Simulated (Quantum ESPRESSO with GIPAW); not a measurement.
# CaF2: how strain moves the 19F line

GIPAW runs (PBEsol, plane-wave PAW from pslibrary 1.0.0 recipes, cutoffs 55 and 330 Ry, one 5×5×3 mesh for all shielding runs; Quantum ESPRESSO with GIPAW, a patched development version; no spin-orbit coupling, no macroscopic shape term) on CaF2, space group Pmc2_1 before straining. The cell below is strained equally along all axes, and the atoms are relaxed in pw.x at each strain, zero included.

```xyz
6
Lattice="3.5325 0.0000 0.0000 0.0000 4.1674 0.0000 0.0000 0.0000 5.9778" Properties=species:S:1:pos:R:3 pbc="T T T"
Ca    0.0000    3.5682    1.2114
Ca    0.0000    0.5992    4.2003
F     1.7663    3.8266    2.8605
F     0.0000    1.5352    2.1032
F     0.0000    2.6322    5.0921
F     1.7663    0.3409    5.8494
```

The cell is a computed entry of the Materials Project; it need not be the form that is stable at ambient conditions.

The bonds are those of F(2) (atom 4; bound to Ca3). One row is withheld.

| strain (%) | mean bond (Å) | σ_iso Ca (ppm) | σ_iso F(1) (ppm) | σ_iso F(2) (ppm) | span F(2) (ppm) |
| --- | --- | --- | --- | --- | --- |
| -2 | 2.2319 | 1086.35 | 196.92 | 154.43 | 220.0 |
| -1.5 | 2.2433 | 1091.64 | 198.97 | 157.43 | 219.5 |
| -1 | 2.2545 | ? | ? | ? | ? |
| 0 | 2.2766 | 1106.97 | 205.41 | 165.85 | 216.9 |
| +0.5 | 2.2877 | 1111.81 | 207.25 | 168.77 | 214.9 |
| +1 | 2.2993 | 1116.50 | 209.07 | 171.46 | 215.1 |
| +2 | 2.3221 | 1125.68 | 212.90 | 176.71 | 213.6 |

**Task.** Fit σ_iso of F(2) against strain, judge whether a straight line is enough, and predict the withheld row at -1 %.

1. With n = 6: Σx = 0.000, Σy = 994.65, Σx² = 11.5000, Σxy = 64.260.

2. Slope b = (nΣxy − ΣxΣy)/(nΣx² − (Σx)²) = 5.59 ppm per %, intercept a = (Σy − bΣx)/n = 165.78 ppm.

3. Residuals (run less line), in the order of the table: -0.17, +0.04, +0.07, +0.20, +0.10, -0.24 ppm. They bend in one sense; the largest is 1.1 % of the range of σ, so a line serves for most purposes and a parabola takes up the rest: σ = 165.95 + 5.570 x − 0.090 x², with residuals of 0.10 ppm or less.

4. At -1 % (inside the fitted range) the line gives 160.19 ppm and the parabola 160.29 ppm.

5. The run gives:

| strain (%) | mean bond (Å) | σ_iso Ca (ppm) | σ_iso F(1) (ppm) | σ_iso F(2) (ppm) | span F(2) (ppm) |
| --- | --- | --- | --- | --- | --- |
| -1 | 2.2545 | 1096.85 | 201.04 | 160.35 | 218.7 |

Prediction less run: the line misses by -0.16 ppm, the parabola by -0.06 ppm. By the parabola, a strain of +1 % changes σ of F(2) by +5.48 ppm and one of −1 % by -5.66 ppm; the mean slope is +5.59 ppm per %, or 2.5 ppm for 0.01 Å of mean bond length. The shift moves the opposite way, scaled by the slope of a reference line. Over the table σ of Ca goes from 1086.35 to 1125.68 ppm. Over the table σ of F(1) goes from 196.92 to 212.90 ppm. Zero strain is the database's lattice with relaxed atoms, not this functional's rest cell, and neither cutoff nor mesh was tested for the slopes. The omitted shape term, common to all sites, changes with strain too. This build of gipaw.x prints that it is not audited and that its numbers are no references by themselves. The relaxations ran on cheaper settings and stop at small residual forces, which adds noise that small residuals can't be told from.

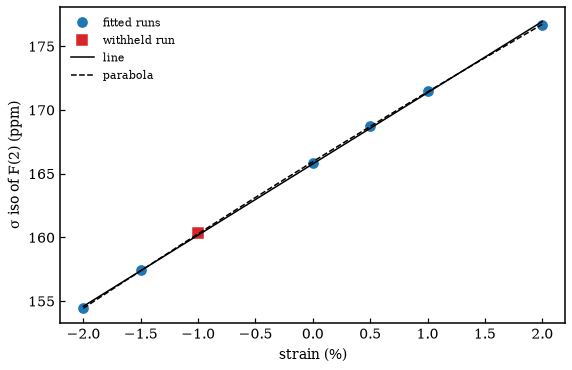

σ_iso of F(2) against strain.

Measured cost of this study's runs, whether or not they are used above (PBEsol, CaF2, 6 atoms, k-mesh 5×5×3, cutoff 55 Ry), all on 4 MPI ranks of Arm Neoverse V2, shared host:

| program | run | runs | wall time |
| --- | --- | --- | --- |
| Quantum ESPRESSO's pw.x | SCF | 7 | 24 to 30 s each |
| Quantum ESPRESSO's gipaw.x | NMR shieldings | 7 | 2.8 to 3.7 min each |

Each time is that of one step. Some steps read the files of earlier runs, which need not all be listed here.

[Banner, clock, file and message-heading lines were taken out of the pw.x and gipaw.x logs.]

[Logs are printed without paths, hosts, clocks, repeated set-up lines and the standing remarks that a program may print on its own settings, such as how far it seeks lower states.]

[Hosts, paths, dates, database ids (printed as entryN), source tags and the programs' standing remarks are cut or masked in the printed files.]

[This study's Quantum ESPRESSO runs used a patched development version (8.0dev).]
